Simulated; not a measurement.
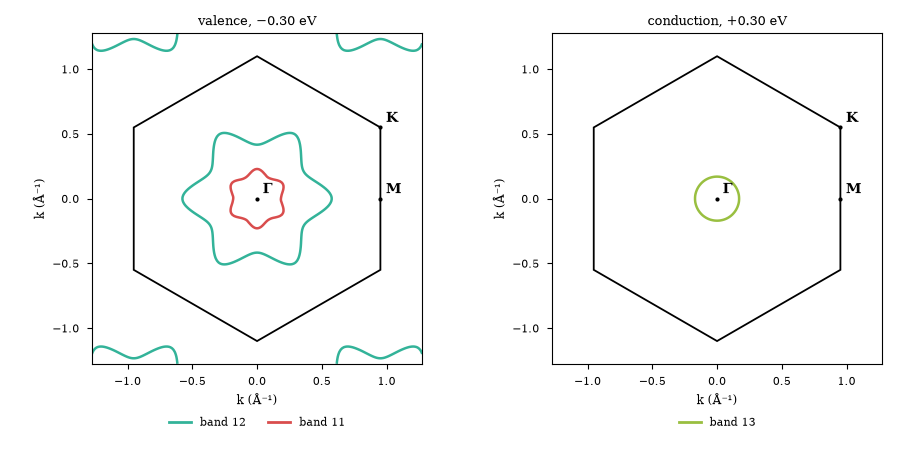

A MgBr$_{2}$ monolayer (space group of the slab cell P-3m1): constant-energy contours at both band edges (energies from each edge).

Level of theory: DFT PBE, scalar-relativistic, plane waves, PAW; levels and slopes on a dense k mesh at the converged density. No spin polarisation. The levels come from a k mesh of 54×54×1 points. Cell and positions as given, without relaxation.

Masses come from a second pass at points close to the extrema; at the energies drawn a band may no longer be parabolic.

Is the gap direct or indirect, and how large does the calculation make it?

The gap is direct, 4.71 eV at this level of theory, which underestimates gaps and can reorder valleys that lie close.

Give the valleys and their effective masses.

Valence band (extrema up to 0.30 eV from the edge): one maximum at Γ, two bands meeting there, with masses of 0.38 and 4.02 mₑ for the two bands, each the same along x and y. Band 12 forms the valence edge; band 11 meets it there.
Conduction band (extrema up to 0.30 eV from the edge): one minimum at Γ, mass 0.33 mₑ in all directions. Band 13 forms the conduction edge.

Spin-orbit coupling, left out here, can change the gap, its kind, the place of the band edges and the masses, since the compound holds Br.

The run behind this (3 atoms in its input) needed 48 s of wall time on one thread of Arm Neoverse V2, with a peak memory of 0.75 GiB. Launch command: `dft run input.yaml --threads 1 --pin off --max-ram 3072MiB --backend cpu --events-out ev --progress --plain --runs-dir out`. The host was shared, and the program was a development build.
